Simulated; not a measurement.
# HfH3F: a trial structure relaxed, part 2 of 2

Where does this trial cell of HfH3F go when cell and atoms are let free?

DFT PBE, scalar-relativistic, plane waves, PAW.

## Step 4: Full relaxation

The end of the coarse run is made exact in the group found at a tolerance of 0.06 Å and reduced to its primitive cell.

File input.yaml:

```yaml
crystal:
  lattice:
    - [3.4838773441, 0.0, 0.0]
    - [0.0, 3.4838773441, 0.0]
    - [0.0, 0.0, 3.4838773441]
  atoms:
    - { symbol: Hf, position: [0.0, 0.0, 0.0] }
    - { symbol: H, position: [0.0, 0.5, 0.5] }
    - { symbol: H, position: [0.5, 0.5, 0.0] }
    - { symbol: H, position: [0.5, 0.0, 0.5] }
    - { symbol: F, position: [0.5, 0.5, 0.5] }
basis:
  ecutwfc: 420
kpoints:
  mp_grid: { grid: [12, 12, 12] }
hamiltonian:
  xc: pbe
scf:
  occupations: { method: gaussian, width: 0.1 }
output:
  forces: true
  stress: true
  eigenvalues: true
  write_density: true
  write_potential: true
  elf: true
  volumetric_format: npy
relax:
  adjacent_minimum: "off"
  f_tol: 0.01
  max_steps: 80
  cell: { stress_tol: 0.05 }
```

Launch:

```sh
> dft run input.yaml --threads 1 --pin off --max-ram 2560MiB --backend cpu --events-out ev --progress --plain --runs-dir out
```

Standard output:

```text
Warning: RAYON_NUM_THREADS=1 ignored (pool sized by the plan → 1); use --threads N
Engine: dft, x86_64-unknown-linux-gnu
Pseudopotentials: kind: paw
Pseudopotential: Hf, paw, valence charge 26, recommended cutoff 420 eV (normal), Hf.paw
Pseudopotential: H, paw, valence charge 1, recommended cutoff 420 eV (normal), H.paw
Pseudopotential: F, paw, valence charge 7, recommended cutoff 420 eV (normal), F.paw
Functional definition: PBE
  parameter kappa = 0.804
  parameter beta = 0.06672455060314922
  exchange = pbe_x(kappa = kappa, mu = beta*pi^2/3)
  correlation = pbe_c(beta = beta)
Crystal: 5 atoms, lattice volume = 42.285 Å³
Basis set: ecut = 420 eV, 799 PW (Γ), exchange–correlation on 48×48×48 points (8 copies of the dense FFT grid, shifted against one another)
Bands: 23, of which v1, the nominal top of the filled ones, is band 18 counted from 1 (17 counted from 0)
Symmetry: 48 space group operations
Space group: Pm-3m (ITA 221), of the structure as read, at distance tolerance 3.5e-5 Å
k-points: 84 of 1728
Non-local potential: Hf, projectors of the file, l = 0: 3, l = 1: 2, l = 2: 2, l = 3: 3
Non-local potential: H, projectors of the file, l = 0: 2, l = 1: 1
Non-local potential: F, projectors of the file, l = 0: 2, l = 1: 2, l = 2: 1
PAW form: soft (Blöchl's): semilocal exchange-correlation on the pseudo side does not see the compensation charge
PAW one-centre angular grid: Hf, 590 points (default); XC on 64 Gauss nodes
PAW one-centre angular grid: H, 110 points (default); XC on 64 Gauss nodes
PAW one-centre angular grid: F, 110 points (default); XC on 64 Gauss nodes
Initial density: superposition of atomic densities (neutral atoms: chi_scale 0, normalization atom), corrected by the library's trained network
Initial wavefunctions: pseudopotential atomic-orbital guess
Functional: x = pbe(κ = 0.804, μ = 0.2195149727645171), c = pbe(β = 0.06672455060314922)
SCF iter   1: F=—  HF=-16572.363014 eV  |F-HF|=—  |Δ(HF+E_count)|=         —  Δρ=1.18e-2  dr2=4.48e-2  ethr=1.77e-3  ⟨swp⟩=4.0  Hψ=7065  notcnv=0
preconditioner: auto → Kerker (q_TF=auto, 2.656 Å⁻¹)  [metal: Δε(μ)=0.024 eV  Ē_g=16.485 eV  σ=0.100 eV  W_gap=0.14  n_scr=18 (ndim 8)  ℏωp=33.3 eV  f_vac=0.000  D(μ)=2.14/eV (n_scr^D=18)]
SCF iter   2: F=—  HF=-16572.358193 eV  |F-HF|=—  |Δ(HF+E_count)|=   4.82e-3  Δρ=5.32e-3  dr2=1.01e-2  ethr=1.24e-4  ⟨swp⟩=1.1  Hψ=2621  notcnv=0
SCF iter   3: F=—  HF=-16572.357170 eV  |F-HF|=—  |Δ(HF+E_count)|=   1.02e-3  Δρ=1.45e-3  dr2=8.09e-4  ethr=2.81e-5  ⟨swp⟩=2.2  Hψ=2445  notcnv=0
SCF iter   4: F=—  HF=-16572.357153 eV  |F-HF|=—  |Δ(HF+E_count)|=   1.72e-5  Δρ=6.50e-4  dr2=2.18e-4  ethr=2.25e-6  ⟨swp⟩=2.1  Hψ=3350  notcnv=0
SCF iter   5: F=—  HF=-16572.356951 eV  |F-HF|=—  |Δ(HF+E_count)|=   2.02e-4  Δρ=2.01e-4  dr2=1.61e-5  ethr=6.05e-7  ⟨swp⟩=2.0  Hψ=3389  notcnv=0
SCF iter   6: F=—  HF=-16572.357162 eV  |F-HF|=—  |Δ(HF+E_count)|=   2.11e-4  Δρ=3.86e-5  dr2=5.49e-7  ethr=4.47e-8  ⟨swp⟩=2.0  Hψ=3400  notcnv=0
SCF iter   7: F=-16572.357162 eV  HF=-16572.357162 eV  |F-HF|=5.35e-9  |Δ(HF+E_count)|=   1.27e-7  Δρ=8.81e-6  dr2=1.85e-8  ethr=2.78e-10  ⟨swp⟩=9.5  Hψ=13280  notcnv=0
SCF 1 converged in 7 iterations: F = -16572.357162 eV  dr2 = 1.85e-8
  Residual-converged pass: ⟨swp⟩=1.0  Hψ=2276  notcnv=0  max |occ|·‖R‖ = 7.0e-9 eV (tolerance 1.0e-8 eV)  dr2=1.85e-8  dr2_onsite=5.95e-9  max |Δocc| = 2.7e-10
relax step   1: F+E_penalty+E_count = -16572.35716190 eV  Δ(F+E_penalty+E_count) = +0.000e0 eV  max|allowed force component| = 3.411e-29 eV/Å  Δτ_max = 0.0000 Å  P = -0.105 GPa  Ω = 42.285 Å³  (7 SCF iters, dr2 threshold 1.00e-7 eV, accepted)
Crystal: 5 atoms, lattice volume = 42.195 Å³
Initial density: handed on by an earlier stage of this run
Initial wavefunctions: those handed on with the density
iter 1 solved again at ethr=1.54e-6 eV; its pass at ethr=3.10e-3 eV (dr2=5.54e-4 eV) is discarded
SCF iter   1: F=—  HF=-16572.357274 eV  |F-HF|=—  |Δ(HF+E_count)|=         —  Δρ=9.39e-4  dr2=5.54e-4  ethr=1.54e-6  ⟨swp⟩=1.0  Hψ=7404  notcnv=0
preconditioner: auto → Kerker (q_TF=auto, 2.657 Å⁻¹)  [metal: Δε(μ)=0.011 eV  Ē_g=16.514 eV  σ=0.100 eV  W_gap=0.06  n_scr=18 (ndim 8)  ℏωp=33.3 eV  f_vac=0.000  D(μ)=2.06/eV (n_scr^D=18)]
SCF iter   2: F=—  HF=-16572.357219 eV  |F-HF|=—  |Δ(HF+E_count)|=   5.53e-5  Δρ=4.23e-4  dr2=1.54e-4  ethr=1.54e-6  ⟨swp⟩=1.0  Hψ=1932  notcnv=0
SCF iter   3: F=—  HF=-16572.357193 eV  |F-HF|=—  |Δ(HF+E_count)|=   2.60e-5  Δρ=1.01e-4  dr2=8.77e-6  ethr=4.28e-7  ⟨swp⟩=1.3  Hψ=1982  notcnv=0
SCF iter   4: F=—  HF=-16572.357389 eV  |F-HF|=—  |Δ(HF+E_count)|=   1.96e-4  Δρ=5.36e-5  dr2=8.12e-7  ethr=2.44e-8  ⟨swp⟩=2.0  Hψ=3449  notcnv=0
SCF iter   5: F=—  HF=-16572.357388 eV  |F-HF|=—  |Δ(HF+E_count)|=   9.27e-7  Δρ=2.04e-5  dr2=7.96e-8  ethr=2.26e-9  ⟨swp⟩=2.0  Hψ=3008  notcnv=0
SCF iter   6: F=-16572.357388 eV  HF=-16572.357388 eV  |F-HF|=9.24e-10  |Δ(HF+E_count)|=   4.29e-8  Δρ=2.55e-6  dr2=1.75e-9  ethr=7.67e-11  ⟨swp⟩=7.6  Hψ=11074  notcnv=0
SCF 2 converged in 6 iterations: F = -16572.357388 eV  dr2 = 1.75e-9
relax step   2: F+E_penalty+E_count = -16572.35738769 eV  Δ(F+E_penalty+E_count) = -2.258e-4 eV  max|allowed force component| = 3.382e-29 eV/Å  Δτ_max = 0.0000 Å  P = +0.119 GPa  Ω = 42.195 Å³  energy of the carried Pulay correction = +2.297e-4 eV  (6 SCF iters, dr2 threshold 2.76e-8 eV, rejected (line search))
Crystal: 5 atoms, lattice volume = 42.243 Å³
iter 1 solved again at ethr=4.43e-7 eV; its pass at ethr=3.10e-3 eV (dr2=1.60e-4 eV) is discarded
SCF iter   1: F=—  HF=-16572.357112 eV  |F-HF|=—  |Δ(HF+E_count)|=         —  Δρ=5.04e-4  dr2=1.60e-4  ethr=4.43e-7  ⟨swp⟩=1.0  Hψ=7393  notcnv=0
preconditioner: auto → Kerker (q_TF=auto, 2.657 Å⁻¹)  [metal: Δε(μ)=0.017 eV  Ē_g=16.512 eV  σ=0.100 eV  W_gap=0.09  n_scr=18 (ndim 8)  ℏωp=33.3 eV  f_vac=0.000  D(μ)=2.08/eV (n_scr^D=18)]
SCF iter   2: F=—  HF=-16572.357098 eV  |F-HF|=—  |Δ(HF+E_count)|=   1.47e-5  Δρ=2.26e-4  dr2=4.43e-5  ethr=4.43e-7  ⟨swp⟩=1.0  Hψ=1932  notcnv=0
SCF iter   3: F=—  HF=-16572.357287 eV  |F-HF|=—  |Δ(HF+E_count)|=   1.90e-4  Δρ=5.45e-5  dr2=2.33e-6  ethr=1.23e-7  ⟨swp⟩=1.7  Hψ=2040  notcnv=0
SCF iter   4: F=—  HF=-16572.357284 eV  |F-HF|=—  |Δ(HF+E_count)|=   3.83e-6  Δρ=3.03e-5  dr2=2.59e-7  ethr=6.48e-9  ⟨swp⟩=2.0  Hψ=3391  notcnv=0
SCF iter   5: F=—  HF=-16572.357283 eV  |F-HF|=—  |Δ(HF+E_count)|=   2.49e-7  Δρ=1.14e-5  dr2=3.14e-8  ethr=7.21e-10  ⟨swp⟩=2.0  Hψ=2987  notcnv=0
SCF iter   6: F=—  HF=-16572.357283 eV  |F-HF|=—  |Δ(HF+E_count)|=   5.28e-9  Δρ=2.03e-6  dr2=1.30e-9  ethr=8.72e-11  ⟨swp⟩=2.1  Hψ=2966  notcnv=0
SCF iter   7: F=—  HF=-16572.357283 eV  |F-HF|=—  |Δ(HF+E_count)|=  5.35e-10  Δρ=5.31e-7  dr2=6.42e-11  ethr=3.60e-12  ⟨swp⟩=2.0  Hψ=3430  notcnv=0
SCF iter   8: F=-16572.357283 eV  HF=-16572.357283 eV  |F-HF|=0.00e0  |Δ(HF+E_count)|=  3.64e-12  Δρ=1.12e-7  dr2=3.90e-12  ethr=1.00e-12  ⟨swp⟩=5.3  Hψ=8418  notcnv=0
SCF 3 converged in 8 iterations: F = -16572.357283 eV  dr2 = 3.90e-12
relax step   3: F+E_penalty+E_count = -16572.35728338 eV  Δ(F+E_penalty+E_count) = -1.215e-4 eV  max|allowed force component| = 5.732e-30 eV/Å  Δτ_max = 0.0000 Å  P = +0.000 GPa  Ω = 42.243 Å³  energy of the carried Pulay correction = +1.077e-4 eV  (8 SCF iters, accepted)
Initial wavefunctions: pseudopotential atomic-orbital guess (no wavefunctions were taken with the density)
iter 1 solved again at ethr=6.92e-9 eV; its pass at ethr=3.10e-3 eV (dr2=2.49e-6 eV) is discarded
SCF iter   1: F=—  HF=-16572.357006 eV  |F-HF|=—  |Δ(HF+E_count)|=         —  Δρ=1.14e-5  dr2=2.42e-8  ethr=6.92e-9  ⟨swp⟩=3.1  Hψ=13045  notcnv=0
preconditioner: auto → Kerker (q_TF=auto, 2.657 Å⁻¹)  [metal: Δε(μ)=0.015 eV  Ē_g=16.512 eV  σ=0.100 eV  W_gap=0.08  n_scr=18 (ndim 8)  ℏωp=33.3 eV  f_vac=0.000  D(μ)=2.07/eV (n_scr^D=18)]
SCF iter   2: F=—  HF=-16572.357204 eV  |F-HF|=—  |Δ(HF+E_count)|=   1.98e-4  Δρ=4.15e-6  dr2=3.77e-9  ethr=6.72e-11  ⟨swp⟩=2.8  Hψ=3503  notcnv=0
SCF iter   3: F=—  HF=-16572.357204 eV  |F-HF|=—  |Δ(HF+E_count)|=   1.09e-9  Δρ=2.85e-6  dr2=1.95e-9  ethr=1.05e-11  ⟨swp⟩=1.0  Hψ=1932  notcnv=0
SCF iter   4: F=—  HF=-16572.357204 eV  |F-HF|=—  |Δ(HF+E_count)|=  7.71e-10  Δρ=4.14e-7  dr2=7.95e-11  ethr=5.41e-12  ⟨swp⟩=2.0  Hψ=2422  notcnv=0
iter 5 did not close the SCF: its close was put off for the readings that it lacked (scf_convergence_deferred on its scf_iter line)
SCF iter   5: F=-16572.357204 eV  HF=-16572.357204 eV  |F-HF|=1.46e-11  |Δ(HF+E_count)|=  7.28e-12  Δρ=2.07e-7  dr2=1.96e-11  ethr=1.00e-12  ⟨swp⟩=1.0  Hψ=1932  notcnv=0
iter 6 did not close the SCF: its close was put off for the readings that it lacked (scf_convergence_deferred on its scf_iter line)
SCF iter   6: F=-16572.357204 eV  HF=-16572.357204 eV  |F-HF|=3.64e-12  |Δ(HF+E_count)|=  3.64e-12  Δρ=7.96e-8  dr2=3.09e-12  ethr=1.00e-12  ⟨swp⟩=1.0  Hψ=1932  notcnv=0
iter 7 did not close the SCF: its close was put off for the readings that it lacked (scf_convergence_deferred on its scf_iter line)
SCF iter   7: F=-16572.357204 eV  HF=-16572.357204 eV  |F-HF|=7.28e-12  |Δ(HF+E_count)|=  3.64e-12  Δρ=1.73e-8  dr2=6.09e-14  ethr=1.00e-12  ⟨swp⟩=1.0  Hψ=1932  notcnv=0
iter 8 did not close the SCF: its close was put off for the readings that it lacked (scf_convergence_deferred on its scf_iter line)
SCF iter   8: F=-16572.357204 eV  HF=-16572.357204 eV  |F-HF|=3.64e-12  |Δ(HF+E_count)|=  7.28e-12  Δρ=5.12e-9  dr2=8.94e-15  ethr=1.00e-12  ⟨swp⟩=1.0  Hψ=1932  notcnv=0
SCF iter   9: F=-16572.357204 eV  HF=-16572.357204 eV  |F-HF|=3.64e-12  |Δ(HF+E_count)|=    0.00e0  Δρ=1.05e-9  dr2=3.39e-16  ethr=1.00e-12  ⟨swp⟩=2.1  Hψ=5664  notcnv=0
SCF 4 converged in 9 iterations: F = -16572.357204 eV  dr2 = 3.39e-16
relax step   4: F+E_penalty+E_count = -16572.35720439 eV  Δ(F+E_penalty+E_count) = +7.899e-5 eV  max|allowed force component| = 1.157e-29 eV/Å  Δτ_max = 0.0000 Å  P = -0.004 GPa  Ω = 42.243 Å³  stress off target by 4.28e-3 GPa  SCF on the basis re-selected at this cell (its energy is not comparable with the rows above)  (9 SCF iters)
basis re-selected at this cell: Δ(F+E_penalty+E_count) = +7.899e-5 eV, ΔP = -0.004 GPa vs the last step (what re-selecting the basis moved, of the pressure what is left beyond the Pulay correction that the steps carried, after the strain that the cell walked since its last selection, with what the two solves' SCF thresholds leave and, on support functions, any second-order correction that the steps lacked; it is no measure of the basis error at this ecutwfc). This SCF's stress stands 4.28e-3 GPa from its target on what of the cell is left free (relax.cell.stress_tol is 5.00e-2 GPa) and its largest allowed force component is 1.16e-29 eV/Å (relax.f_tol is 1.00e-2 eV/Å): within both
SCF converged after 9 iterations
Free energy (F): -16572.357204 eV
Harris-Foulkes:  -16572.357204 eV  (|F-HF|=3.64e-12)
Internal energy: -16572.346841 eV  (E = F + TS)
E sigma→0 (E₀):  -16572.352023 eV
Entropy (-TS):   -0.010363 eV (-2.073 meV/atom)
Fermi energy:    12.673596 eV
--- Per-component energies (eV) ---
  E_band       = -147.460719
  E_kinetic    = 662.846158
  E_local      = -6316.797691  (includes V_loc(G=0)·N_el)
  E_nonlocal   = -1167.791102
  E_hartree    = 2855.562748
  E_xc         = -402.950890
  E_vxc        = -398.562964  (∫ρ·V_xc dr)
  E_paw        = -7126.228158  (= ΣΔE_a)
  E_vpaw       = 1361.720338  (= ΣTr[D̂ρ^β])
  E_aug_tail   = -0.000953  (compensation charges beyond the density's cutoff)
  E_ewald      = -5076.986954
  E_smearing   = -0.010363  (= −TS)
  E_closure    = 0.000000  (closes the sum)
  Σ components = -16572.357204   (vs F -16572.357204, Δ=0.00e0)
--- Forces (eV/Å), atoms counted from 1 ---
  atom   1  Hf     0.00000000     0.00000000    -0.00000000
  atom   2  H      0.00000000     0.00000000    -0.00000000
  atom   3  H      0.00000000     0.00000000    -0.00000000
  atom   4  H      0.00000000    -0.00000000    -0.00000000
  atom   5  F      0.00000000     0.00000000    -0.00000000
  max |Σ_I F_I| component: 1.58e-29 eV/Å
--- Stress (GPa, compression-positive) ---
       -0.004276       0.000000      -0.000000
        0.000000      -0.004276       0.000000
       -0.000000       0.000000      -0.004276
  P = ⅓ Tr σ = -0.0043 GPa (-0.043 kbar)
--- Band table (eV; the first three rows and the last of 84) ---
  k-point 0: bands = ["-50.5481", "-19.0453", "-19.0453", "-19.0453", "-11.3875", "-0.5518", "-0.5419", "-0.5419", "-0.5419", "-0.5142", "-0.5142", "-0.5142", "5.2825", "7.1734", "7.1734", "7.1734", "9.1042", "9.1042", "15.5557", "15.5557", "15.5557", "16.4232", "16.4232"]
  k-point 1: bands = ["-50.5477", "-19.0571", "-19.0443", "-19.0443", "-11.3780", "-0.5520", "-0.5426", "-0.5414", "-0.5414", "-0.5154", "-0.5138", "-0.5138", "5.1859", "7.1153", "7.1693", "7.1693", "9.1805", "9.4020", "15.4603", "15.4603", "15.5692", "16.1637", "16.5008"]
  k-point 2: bands = ["-50.5467", "-19.0894", "-19.0417", "-19.0417", "-11.3520", "-0.5524", "-0.5444", "-0.5402", "-0.5402", "-0.5187", "-0.5126", "-0.5126", "4.8870", "7.1587", "7.1587", "7.1760", "9.4092", "10.0379", "15.2223", "15.2223", "15.4857", "15.6064", "16.6947"]
  k-point 83: bands = ["-50.5324", "-19.1705", "-19.1705", "-19.1705", "-11.0862", "-0.5573", "-0.5299", "-0.5299", "-0.5299", "-0.5225", "-0.5225", "-0.5225", "4.5523", "4.5523", "4.5523", "12.3442", "12.3442", "12.3442", "15.8189", "15.8189", "15.8189", "16.8653", "16.8653"]
--- Relaxed structure (3 steps of the walk, 2 accepted, 1 SCFs on fresh bases) ---
  F+E_penalty+E_count = -16572.35720439 eV   max|allowed force component| = 1.157e-29 eV/Å   (the final SCF, on the basis selected at the relaxed cell)
  cell:  # Å, volume = 42.2431 Å³
    - [3.4827192065507826, 6.419766481290786e-35, -6.419766481290786e-35]
    - [6.419766481290786e-35, 3.4827192065507826, 6.419766481290786e-35]
    - [-6.419766481290786e-35, 6.419766481290786e-35, 3.4827192065507826]
  atoms:
    - { symbol: Hf, position: [-9.170493673596625e-47, 8.0654256181261e-48, 3.770848340942073e-48] }
    - { symbol: H, position: [5.707689038401884e-48, 0.5, 0.5] }
    - { symbol: H, position: [0.5, 0.5, 1.6759325959742543e-48] }
    - { symbol: H, position: [0.5, -3.127134710807869e-49, 0.5] }
    - { symbol: F, position: [0.5, 0.5, 0.5] }
```

Run time: 22 s. Hardware: 1 thread of Intel Xeon Platinum 8259CL at 2.50GHz (Skylake/Cascade Lake), shared host; peak memory 0.44 GiB.

Step by step:

```
step  E - E(step 1) (eV/cell)  largest force component (eV/Å)  pressure (GPa)  volume (Å³)
   1                   0.0000                          0.0000           -0.11        42.29
   2                  -0.0002                          0.0000            0.12        42.20
   3                  -0.0001                          0.0000            0.00        42.24
   4                   0.0000                          0.0000            0.00        42.24
```

Step 1 is the start. Step 4 repeats the geometry before it on a plane-wave basis chosen anew for that cell, so its energy need not be comparable with the rows above. Step 2 was tried and not accepted.

|  | before | after | change |
| --- | --- | --- | --- |
| a (Å) | 3.484 | 3.483 | 0.0 % |
| b (Å) | 3.484 | 3.483 | 0.0 % |
| c (Å) | 3.484 | 3.483 | 0.0 % |
| volume (Å³/atom) | 8.46 | 8.45 | -0.1 % |
| shortest distance (Å) | 1.742 | 1.741 | 0.0 % |
| space group (0.01 Å) | Pm-3m | Pm-3m | same |

The run keeps the 48 symmetry operations of the start, so it could not have lowered the symmetry.

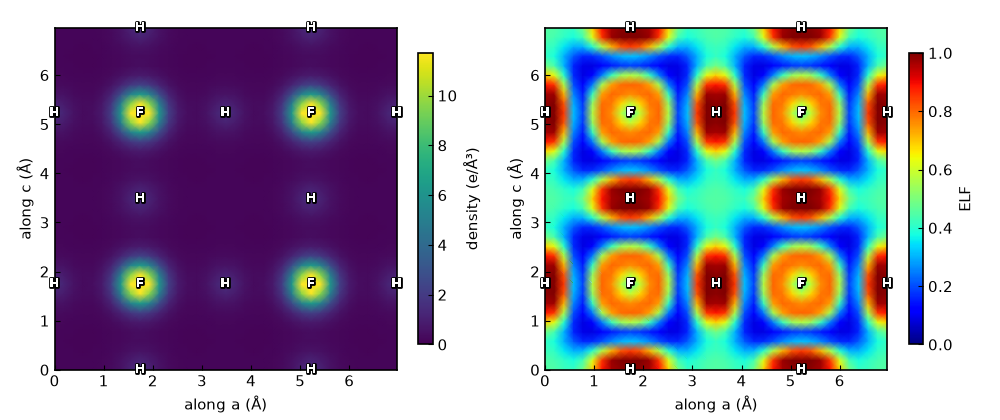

Density (left) and ELF (right) in a lattice plane of the grid's cell (edges 3.48 and 3.48 Å, at 0.500 of the third edge), which holds H and F. Only atoms in the plane are labelled; the density scale stops at 11.71 e/Å³. Both are smooth fields of the valence electrons: close to the nuclei they are not physical.

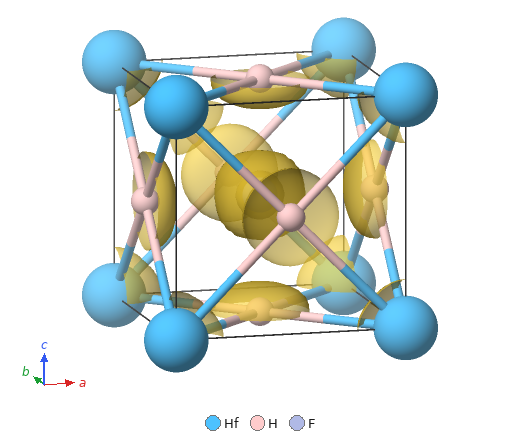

Surface of ELF = 0.74, drawn in one cell.

Maxima of ELF outside the ion cores: 1.00 at H; 0.80 in the shell around F, 0.6 Å from F; 0.45 between the atoms, 1.7 Å from H.

## Step 5: Summary of results

The summary covers parts 1 to 2. Changes of volume or cell count from the first structure of part 1.

```
                                                              quantity                                                                      value
                                symmetry at the end (tolerance 0.05 Å)                                                space group Pm-3m (No. 221)
                                                     conventional cell  a = 3.483 Å, b = 3.483 Å, c = 3.483 Å, α = 90.00°, β = 90.00°, γ = 90.00°
                                                                volume                                                               8.45 Å³/atom
energy over the elements (uncorrected; H, N, O, F and Cl as molecules)                                                              +0.44 eV/atom
                                                       gap on the mesh                                                               none (metal)
```

In words: The space group Pm-3m (No. 221) is kept, and the volume per atom shrinks by 11.8 % from the first guess. The formation energy is positive, so the separate elements lie lower. No finished test with a distortion of lower symmetry is shown, so the end may be a saddle point. The runs treat Hf without spin-orbit coupling.
